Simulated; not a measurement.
## Pt: single-point calculation

- system: Pt (Fm-3m, 1 atom in the cell)
- method: DFT PBE, scalar-relativistic, plane waves, PAW, PAW set soft_1, no spin polarisation

The structure derives from an entry of the Crystallography Open Database. Figures and captions count atoms from 1; the log counts them from 0 in places.

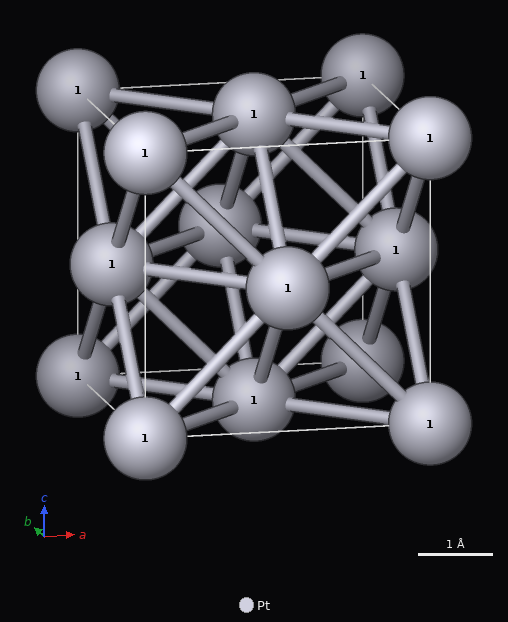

Fig. 1: The input geometry (ball-and-stick view of the cell 4 times as large as that of the calculation, set on its symmetry axes, seen slightly off an axis; atoms are numbered from 1 in the order of the input).

## Input
```yaml
crystal:
  lattice:
    - [0.0, 1.9849647115, 1.9849647115]
    - [1.9849647115, 0.0, 1.9849647115]
    - [1.9849647115, 1.9849647115, 0.0]
  atoms:
    - { symbol: Pt, position: [0.0, 0.0, 0.0] }
basis:
  ecutwfc: 420
kpoints:
  mp_grid: { grid: [22, 22, 22] }
hamiltonian:
  xc: pbe
  pseudopotentials: { kind: paw, paw: { folder: soft_1 } }
scf:
  occupations: { method: gaussian, width: 0.15 }
  lower_state_search: "off"
output:
  forces: true
  stress: true
  eigenvalues: true
```

Run as:
```bash
dft run input.yaml --threads 1 --pin off --max-ram 2048MiB --backend cpu --events-out ev --progress --plain --runs-dir out
```

## What the program printed
```
Engine: dft, aarch64-unknown-linux-gnu
Pseudopotentials: kind: paw
Pseudopotential: Pt, paw, valence charge 18, recommended cutoff 420 eV (normal), [file]
Functional definition: PBE
  parameter kappa = 0.804
  parameter beta = 0.06672455060314922
  exchange = pbe_x(kappa = kappa, mu = beta*pi^2/3)
  correlation = pbe_c(beta = beta)
Crystal: 1 atoms, lattice volume = 15.642 Å³
Basis set: ecut = 420 eV, 331 PW (Γ), exchange–correlation on 40×40×40 points (8 copies of the dense FFT grid, shifted against one another)
Bands: 13, of which v1, the nominal top of the filled ones, is band 9 counted from 1 (8 counted from 0)
Symmetry: 48 space group operations
Space group: Fm-3m (ITA 225), of the structure as read, at distance tolerance 2.5e-5 Å
k-points: 328 of 10648
Non-local potential: Pt, projectors of the file, l = 0: 3, l = 1: 2, l = 2: 2, l = 3: 1
PAW form: soft (Blöchl's): semilocal exchange-correlation on the pseudo side does not see the compensation charge
PAW one-centre angular grid: Pt, 590 points (default); XC on 64 Gauss nodes
Initial density: superposition of atomic densities (chi_scale 0.1, normalization cell)
Initial wavefunctions: pseudopotential atomic-orbital guess
Functional: x = pbe(κ = 0.804, μ = 0.2195149727645171), c = pbe(β = 0.06672455060314922)
SCF iter   1: F=—  HF=-12525.060352 eV  |F-HF|=—  |Δ(HF+E_count)|=         —  Δρ=8.47e-2  dr2=1.09e0  ethr=3.10e-3  ⟨swp⟩=5.0  Hψ=21246  notcnv=0
preconditioner: auto → none  [metal: Δε(μ)=0.005 eV  Ē_g=13.555 eV  σ=0.150 eV  W_gap=0.02  n_scr=8 (ndim 8)  ℏωp=29.7 eV  f_vac=0.000  D(μ)=1.79/eV (n_scr^D=26)  sad-step TF]
SCF iter   2: F=—  HF=-12524.776649 eV  |F-HF|=—  |Δ(HF+E_count)|=   2.84e-1  Δρ=3.92e-2  dr2=2.18e-1  ethr=3.10e-3  ⟨swp⟩=2.0  Hψ=8091  notcnv=0
SCF iter   3: F=—  HF=-12524.718617 eV  |F-HF|=—  |Δ(HF+E_count)|=   5.80e-2  Δρ=4.90e-3  dr2=1.38e-3  ethr=1.21e-3  ⟨swp⟩=2.1  Hψ=6987  notcnv=0
SCF iter   4: F=—  HF=-12524.719686 eV  |F-HF|=—  |Δ(HF+E_count)|=   1.07e-3  Δρ=2.09e-4  dr2=4.09e-6  ethr=7.65e-6  ⟨swp⟩=2.4  Hψ=7445  notcnv=0
SCF iter   5: F=—  HF=-12524.719689 eV  |F-HF|=—  |Δ(HF+E_count)|=   2.92e-6  Δρ=8.99e-5  dr2=1.11e-6  ethr=5.56e-10  ⟨swp⟩=6.9  Hψ=22313  notcnv=0
SCF iter   6: F=-12524.719688 eV  HF=-12524.719688 eV  |F-HF|=4.42e-8  |Δ(HF+E_count)|=   3.41e-7  Δρ=2.04e-5  dr2=5.47e-8  ethr=5.56e-10  ⟨swp⟩=3.0  Hψ=16009  notcnv=0
SCF 1 converged in 6 iterations: F = -12524.719688 eV  dr2 = 5.47e-8
  greatest PAW one-centre occupation: 1.000 electrons in one spin orbital (limit 2), on the Pt atom at site 0 (counted from 0), in its partial waves of l = 0
```

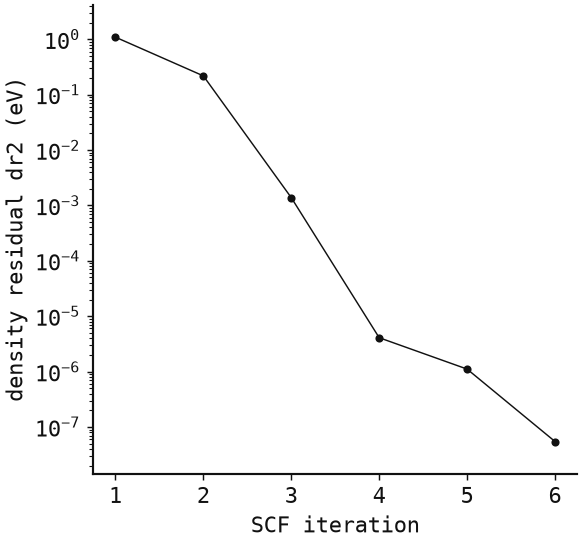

Fig. 2: Convergence of the self-consistent field: density residual dr2 against the SCF iteration. The residual falls at every step.

```
SCF converged after 6 iterations
Free energy (F): -12524.719688 eV
Harris-Foulkes:  -12524.719688 eV  (|F-HF|=4.42e-8)
Internal energy: -12524.698200 eV  (E = F + TS)
E sigma→0 (E₀):  -12524.708944 eV
Entropy (-TS):   -0.021488 eV (-21.488 meV/atom)
Fermi energy:    22.283158 eV
--- Per-component energies (eV) ---
  E_band       = -145.434742
  E_kinetic    = 596.149754
  E_local      = -1472.396843  (includes V_loc(G=0)·N_el)
  E_nonlocal   = 203.702389
  E_hartree    = 557.707594
  E_xc         = -232.083949
  E_vxc        = -271.058172  (∫ρ·V_xc dr)
  E_paw        = -9483.699456  (= ΣΔE_a)
  E_vpaw       = -317.237156  (= ΣTr[D̂ρ^β])
  E_aug_tail   = 0.001169  (compensation charges beyond the density's cutoff)
  E_ewald      = -2694.078858
  E_smearing   = -0.021488  (= −TS)
  E_closure    = 0.000000  (closes the sum)
  Σ components = -12524.719688   (vs F -12524.719688, Δ=0.00e0)
--- Forces (eV/Å), atoms counted from 1 ---
  atom   1  Pt     0.00000000     0.00000000    -0.00000000
  max |Σ_I F_I| component: 1.44e-31 eV/Å
--- Stress (GPa, compression-positive) ---
        0.073897      -0.000000       0.000000
       -0.000000       0.073897      -0.000000
       -0.000000       0.000000       0.073897
  P = ⅓ Tr σ = 0.0739 GPa (0.739 kbar)
--- Band table (eV; the first three rows and the last of 328) ---
  k-point 0: bands = ["-76.1581", "-30.1007", "-30.1007", "-30.1007", "12.4521", "18.7052", "18.7052", "18.7052", "20.7412", "20.7412", "37.0068", "41.7413", "41.7413"]
  k-point 1: bands = ["-76.1576", "-30.1092", "-30.1019", "-30.1019", "12.5331", "18.6698", "18.7373", "18.7373", "20.7234", "20.7234", "37.1286", "41.2768", "41.8603"]
  k-point 2: bands = ["-76.1559", "-30.1341", "-30.1055", "-30.1055", "12.7712", "18.5738", "18.8258", "18.8258", "20.6801", "20.6801", "37.4707", "40.2255", "42.2093"]
  k-point 327: bands = ["-76.1214", "-30.3923", "-30.3588", "-30.2599", "16.8980", "17.6492", "18.3451", "20.4583", "22.7488", "29.1733", "29.8125", "30.9265", "34.0180"]
```

## Summary

```tsv
quantity	value
outcome	converged
space group (tolerance 0.01 Å)	Fm-3m (225)
electrons treated	18
free energy	−12524.7197 eV
Fermi energy	22.283 eV
gap on the k-point mesh	none (metallic)
pressure	0.07 GPa
largest force (length of the vector)	under 0.001 eV/Å
hardware	1 thread of Arm Neoverse N1, 98 GiB of memory available, shared host
wall time	6.7 s
peak memory	0.32 GiB
```

## Notes

Spin–orbit coupling is left out, which matters for Pt.
